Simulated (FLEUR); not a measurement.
**Energy of YbNi$_{2}$ along an even scaling of the cell**

System: YbNi$_{2}$ (Fd-3m, 6 atoms in the cell).
Method: Kohn-Sham DFT of a periodic cell, Wigner, all-electron, spin-polarised (FLEUR MaX-R8.1 (patched build s14)).

The 5 runs differ only in the geometry, by an even scaling of the cell at fixed fractional positions. The structure derives from an entry of the Crystallography Open Database.

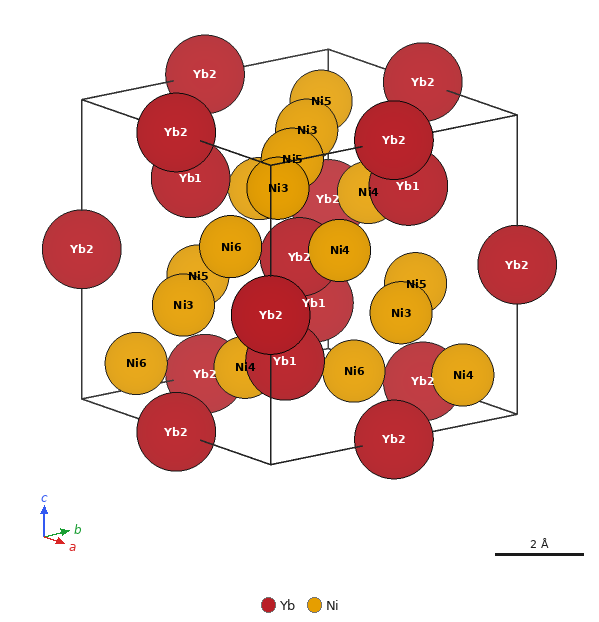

Figure 1. The structure of run 3 (spheres-only view of the cell 4 times as large as that of the calculation, set on its symmetry axes, seen at an oblique angle; atoms are numbered from 1 in the order of the input).

**Input of run 3**
```
<?xml version="1.0" encoding="UTF-8" standalone="no"?>
<fleurInput fleurInputVersion="0.39">
   <comment>
      YbNi2                                                                                               
   </comment>
   <calculationSetup>
      <cutoffs Kmax="4.04" Gmax="12.5" GmaxXC="12.5" numbands="0"/>
      <scfLoop itmax="60" minDistance="0.00001" maxIterBroyd="15" imix="Anderson" alpha="0.05" precondParam="0.0" spinf="2.0"/>
      <coreElectrons ctail="T" frcor="F" kcrel="0" coretail_lmax="0"/>
      <xcFunctional name="wign" relativisticCorrections="F"/>
      <magnetism jspins="2"/>
      <soc l_soc="F" theta="0.0" phi="0.0" spav="F"/>
      <expertModes spex="0" secvar="F"/>
      <geometryOptimization l_f="F" forcealpha="1.0" forcemix="BFGS" epsdisp="0.00001" epsforce="0.00001"/>
      <ldaU l_linMix="F" mixParam="0.05" spinf="1.0"/>
   </calculationSetup>
   <cell>
      <bzIntegration valenceElectrons="120.0" mode="hist" fermiSmearingEnergy="0.00183747">
         <kPointListSelection listName="default-1"/>
         <!-- k-points included here -->
         <xi:include xmlns:xi="http://www.w3.org/2001/XInclude" href="kpts.xml"> </xi:include>
      </bzIntegration>
      <!-- symmetry operations included here -->
      <xi:include xmlns:xi="http://www.w3.org/2001/XInclude" href="sym.xml"> </xi:include>
      <bulkLattice scale="1.0000000000">
         <bravaisMatrix>
            <row-1>    0.0000000000000000     6.7075828792676999     6.7075828792676999</row-1>
            <row-2>    6.7075828792676999     0.0000000000000000     6.7075828792676999</row-2>
            <row-3>    6.7075828792676999     6.7075828792676999     0.0000000000000000</row-3>
         </bravaisMatrix>
      </bulkLattice>
   </cell>
   <atomSpecies>
      <species name="Ytterbium 1.001" element="Yb" atomicNumber="70">
         <mtSphere radius="2.66" gridPoints="879" logIncrement="0.015"/>
         <atomicCutoffs lmax="11" lnonsphr="8"/>
         <electronConfig flipSpins="F">
            <coreConfig>(1s1/2) (2s1/2) (2p1/2) (2p3/2) (3s1/2) (3p1/2) (3p3/2) (4s1/2) (3d3/2) (3d5/2) (4p1/2) (4p3/2) (4d3/2) (4d5/2)</coreConfig>
            <valenceConfig>(5s1/2) (5p1/2) (5p3/2) (6s1/2) (4f5/2) (4f7/2)</valenceConfig>
         </electronConfig>
         <energyParameters s="6" p="5" d="5" f="4"/>
         <lo type="SCLO" l="0" n="5" eDeriv="0"/>
         <lo type="HELO" l="1" n="6" eDeriv="0"/>
         <lo type="HELO" l="1" n="6" eDeriv="1"/>
         <lo type="SCLO" l="2" n="5" eDeriv="2"/>
         <lo type="SCLO" l="3" n="4" eDeriv="2"/>
      </species>
      <species name="Nickel (Ni1.000" element="Ni" atomicNumber="28">
         <mtSphere radius="2.13" gridPoints="727" logIncrement="0.017"/>
         <atomicCutoffs lmax="9" lnonsphr="7"/>
         <electronConfig flipSpins="F">
            <coreConfig>(1s1/2) (2s1/2) (2p1/2) (2p3/2)</coreConfig>
            <valenceConfig>(3s1/2) (3p1/2) (3p3/2) (4s1/2) (3d3/2) (3d5/2)</valenceConfig>
            <stateOccupation state="(3d3/2)" spinUp="1.6" spinDown="1.6"/>
            <stateOccupation state="(3d5/2)" spinUp="2.9" spinDown="1.9"/>
         </electronConfig>
         <energyParameters s="4" p="4" d="3" f="4"/>
         <lo type="SCLO" l="0" n="3" eDeriv="0"/>
         <lo type="SCLO" l="1" n="3" eDeriv="0"/>
         <lo type="SCLO" l="1" n="3" eDeriv="1"/>
         <lo type="SCLO" l="2" n="3" eDeriv="2"/>
         <lo type="SCLO" l="3" n="4" eDeriv="2"/>
      </species>
   </atomSpecies>
   <atomGroups>
      <atomGroup species="Ytterbium 1.001">
         <relPos label="                   1">-3.000/8.000 -3.000/8.000 -3.000/8.000</relPos>
         <relPos label="                   2">3.000/8.000 3.000/8.000 3.000/8.000</relPos>
         <force calculate="T" relaxXYZ="TTT"/>
      </atomGroup>
      <atomGroup species="Nickel (Ni1.000">
         <relPos label="                   3">.0000000000 1.000/2.000 .0000000000</relPos>
         <relPos label="                   4">.0000000000 .0000000000 1.000/2.000</relPos>
         <relPos label="                   5">1.000/2.000 .0000000000 .0000000000</relPos>
         <relPos label="                   6">.0000000000 .0000000000 .0000000000</relPos>
         <force calculate="T" relaxXYZ="TTT"/>
      </atomGroup>
   </atomGroups>
   <output dos="F" band="F" slice="F">
      <checks vchk="F" cdinf="F"/>
      <bandDOS minEnergy="-.5*Htr" maxEnergy="0.5*Htr" sigma="0.015" storeEVData="T"/>
      <vacuumDOS vacdos="F" integ="F" star="F" nstars="0" locx1="0.0" locy1="0.0" locx2="0.0" locy2="0.0" nstm="0" tworkf="0.0"/>
      <unfoldingBand unfoldBand="F" supercellX="1" supercellY="1" supercellZ="1"/>
      <plotting iplot="0" polar="F">
         <plot TwoD="T" vec1="  1.0  0.0  0.0" vec2="  0.0  1.0  0.0" vec3="  0.0  0.0  1.0" zero="  0.0  0.0  0.0" file="plot"/>
      </plotting>
      <chargeDensitySlicing numkpt="0" minEigenval="0.0" maxEigenval="0.0" nnne="0" pallst="F"/>
      <specialOutput eonly="F"/>
      <magneticCircularDichroism mcd="F" energyLo="-10.0" energyUp="0.0"/>
   </output>
  <!-- We include the file relax.xml here to enable relaxations (see documentation) -->
  <xi:include xmlns:xi="http://www.w3.org/2001/XInclude" href="relax.xml"> <xi:fallback/> </xi:include>
</fleurInput>
```

Command:
```bash
inpgen -f crystal.txt -profile fastHighL; fleur
```

Lattice vectors (Å) and fractional positions of run 3:
```
   0.000000    3.549500    3.549500
   3.549500    0.000000    3.549500
   3.549500    3.549500    0.000000
Yb  0.750000  0.750000  0.750000
Yb  0.500000  0.500000  0.500000
Ni  0.125000  0.625000  0.125000
Ni  0.125000  0.125000  0.625000
Ni  0.625000  0.125000  0.125000
Ni  0.125000  0.125000  0.125000
```

Run 4 has the same physical settings and fractional positions; its lattice vectors (Å) are:
```
   0.000000    3.596209    3.596209
   3.596209    0.000000    3.596209
   3.596209    3.596209    0.000000
```

**Results, with one run withheld**

| run | volume per atom (Å³) | free energy per atom, from the lowest run given (meV) |
| --- | --- | --- |
| 1 | 14.012 | 0.00 |
| 2 | 14.310 | 0.16 |
| 3 | 14.907 | 14.57 |
| 4 | 15.503 | ? |
| 5 | 15.801 | 64.15 |

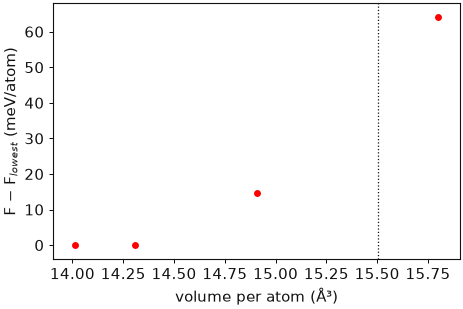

Figure 2. Free energy per atom of the runs given; the dotted line marks run 4.

Fit the runs given and predict run 4.

A quadratic polynomial in V^(−2/3) (the Birch–Murnaghan form), fitted to the 4 runs given, misses them by at most 0.05 meV per atom. With x = V^(−2/3) − 0.16640 Å⁻², it reads F = 8.5893 − 3998.6 x + 4.3769e+05 x² (meV per atom). At run 4 it gives 44.37 meV per atom, and the run itself gives 44.56. The fit has its minimum at 14.146 Å³ per atom, where V d²F/dV² gives 129 GPa: the bulk modulus at this level, since symmetry fixes the shape and the positions.

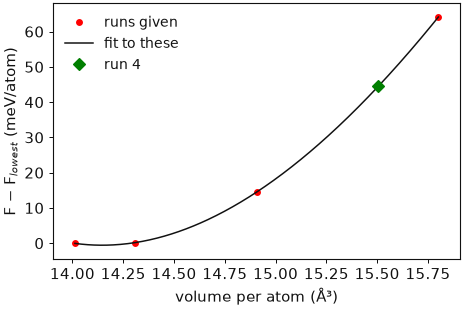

Figure 3. The fit and the withheld run.

**End of the output (run 4)**
```
[...]
 WARNING: Wigner correlation ! Only applicable for non-spinpolarized calculations
 WARNING: Wigner correlation ! Only applicable for non-spinpolarized calculations
 WARNING: Wigner correlation ! Only applicable for non-spinpolarized calculations

 Iteration:    32   Distance:       0.00041898 me/bohr^3
 WARNING: Wigner correlation ! Only applicable for non-spinpolarized calculations
 WARNING: Wigner correlation ! Only applicable for non-spinpolarized calculations
 WARNING: Wigner correlation ! Only applicable for non-spinpolarized calculations

 Iteration:    33   Distance:       0.00006256 me/bohr^3
 WARNING: Wigner correlation ! Only applicable for non-spinpolarized calculations
 WARNING: Wigner correlation ! Only applicable for non-spinpolarized calculations
 WARNING: Wigner correlation ! Only applicable for non-spinpolarized calculations

 Iteration:    34   Distance:       0.00005167 me/bohr^3
 WARNING: Wigner correlation ! Only applicable for non-spinpolarized calculations
 WARNING: Wigner correlation ! Only applicable for non-spinpolarized calculations
 WARNING: Wigner correlation ! Only applicable for non-spinpolarized calculations

 Iteration:    35   Distance:       0.00004273 me/bohr^3
 WARNING: Wigner correlation ! Only applicable for non-spinpolarized calculations
 WARNING: Wigner correlation ! Only applicable for non-spinpolarized calculations
 WARNING: Wigner correlation ! Only applicable for non-spinpolarized calculations

 Iteration:    36   Distance:       0.00001439 me/bohr^3
 WARNING: Wigner correlation ! Only applicable for non-spinpolarized calculations
 WARNING: Wigner correlation ! Only applicable for non-spinpolarized calculations
 WARNING: Wigner correlation ! Only applicable for non-spinpolarized calculations

 Iteration:    37   Distance:       0.00000040 me/bohr^3

 ********************************************************************
 Run finished successfully
 Stop message:
   all done
 ********************************************************************
```

Timing: 5 timed runs behind this (Wigner equation of state; inputs of 6 atoms) needed 5.5 to 8.6 min of wall time each (median 6 min), on one thread of Intel Xeon 6975P-C (Granite Rapids). The hosts were shared, so the times are rough.
